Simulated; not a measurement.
# CH₃B (singlet): inputs that go wrong

2 inputs are run for CH₃B (singlet) as typed; the log has to tell whether the result can be used and what must change.

Computed with an electronic-structure code, Gaussian basis. Level: the settings change from run to run.

### Step 1. The geometry

The geometry is a PBE0/def2-TZVP stationary point (not a proven minimum) of the parent state, kept for this charge and spin.

5 atoms, charge 0, spin multiplicity 1.

Atoms are counted from 1 here; the program's logs count them from 0.

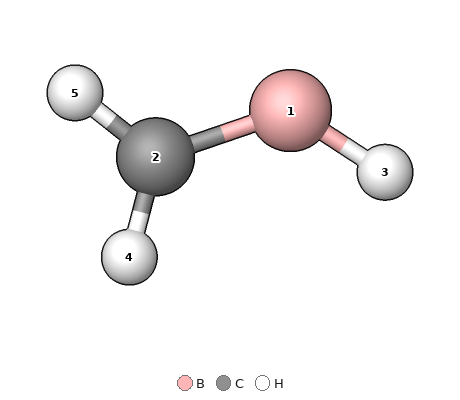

The structure; boron pink, carbon grey, hydrogen white; atoms are numbered from 1 in the order of the file.

As a file:

| atom | x (Å) | y (Å) | z (Å) |
| --- | --- | --- | --- |
| B1 | 0.0000 | -0.1667 | 0.8218 |
| C2 | 0.0000 | 0.0690 | -0.6707 |
| H3 | 0.0000 | 0.6438 | 1.6981 |
| H4 | 0.0000 | 1.0623 | -1.1234 |
| H5 | 0.0000 | -0.7400 | -1.3974 |

### Step 2. Try 1

in.yaml

```yaml
crystal:
  periodic: [false, false, false]
  atoms:
    - {symbol: B, position_ang: [0.000000, -0.166725, 0.821814]}
    - {symbol: C, position_ang: [0.000000, 0.069000, -0.670687]}
    - {symbol: H, position_ang: [0.000000, 0.643783, 1.698084]}
    - {symbol: H, position_ang: [0.000000, 1.062299, -1.123373]}
    - {symbol: H, position_ang: [0.000000, -0.740028, -1.397397]}
basis:
  gaussian: {orbitals: STO-3G}
magnetization: {spin_polarized: false, initial_magnetization: 1}
correlation: {method: sc_nevpt2, electrons: all, active_space: {window: {electrons: 2, orbitals: 2}}}
```

Command:

```
> dft run in.yaml --threads 1 --pin off --events-out ev --progress --plain --max-ram 2393MiB
```

What it wrote:

```text
Error: a molecule whose nuclei and cores have a total charge of 14 cannot have a net charge of 0 together with 1 unpaired electrons
```

Wall time 0.07 s (1 thread of AMD EPYC, shared host).

**Diagnosis.** The run was refused. The number of unpaired electrons doesn't fit the electron count. Fix: make charge and initial_magnetization agree.

### Step 3. Try 2

in.yaml

```yaml
crystal:
  periodic: [false, false, false]
  atoms:
    - {symbol: B, position_ang: [0.000000, -0.166725, 0.821814]}
    - {symbol: C, position_ang: [0.000000, 0.069000, -0.670687]}
    - {symbol: H, position_ang: [0.000000, 0.643783, 1.698084]}
    - {symbol: H, position_ang: [0.000000, 1.062299, -1.123373]}
    - {symbol: H, position_ang: [0.000000, -0.740028, -1.397397]}
basis:
  gaussian: {orbitals: cc-pVDZ}
correlation: {active_space: {ras: {orbitals: [5, 0, 36], electrons: 11, max_holes: 2, max_particles: 2}, fixed_orbitals: true}}
scf: {lower_state_search: off}
```

The command is unchanged.

What it wrote:

```text
Functional definition: HF
  name "HF"
  cite "Fock, Z. Phys. 61, 126 (1930) doi:10.1007/BF01340294"
  parent pbe
  exchange = exact_x
  correlation = 0
these checks for a lower state are left out or cut short: stability, starts, cluster_reference, orbital_swaps, neighbouring_geometries, increment
393 factors; integrals over basis functions are off by at most 1.1e-3 eV
mean field evaluation 1: about -1743.5707 eV, gradient 2.8e1 eV
mean field evaluation 2: about -1743.5716 eV, gradient 2.8e1 eV
mean field evaluation 4: about -1746.2043 eV, gradient 2.7e0 eV
mean field evaluation 8: about -1746.2806 eV, gradient 1.2e-1 eV
mean field -1746.28069186 eV, -64.1746317544 hartree, gradient 5.6e-7 eV, S^2 0.000000; 0 other end points of the search recorded, 0 dependent functions left out
reference -1746.28069186 eV, -64.1746317544 hartree; 7, 7 occupied and 36, 36 virtual orbitals, 393 factors
Error: 11 electrons in 41 orbitals form no window around the highest filled level of the reference
```

Run time: 0.69 s. Hardware: 1 thread of AMD EPYC, shared host.

**Diagnosis.** The run stopped with an error. The electron count of the restricted space is wrong. Cure: count the correlated electrons again.

### Step 4. Summary

| try | level | ended | cause | time |
| --- | --- | --- | --- | --- |
| 1 | NEVPT2(2,2)/STO-3G | refused | the number of unpaired electrons doesn't fit the electron count | 0.07 s |
| 2 | CISD/cc-pVDZ | stopped by an error | the electron count of the restricted space is wrong | 0.69 s |

1 refused, 1 stopped by an error.
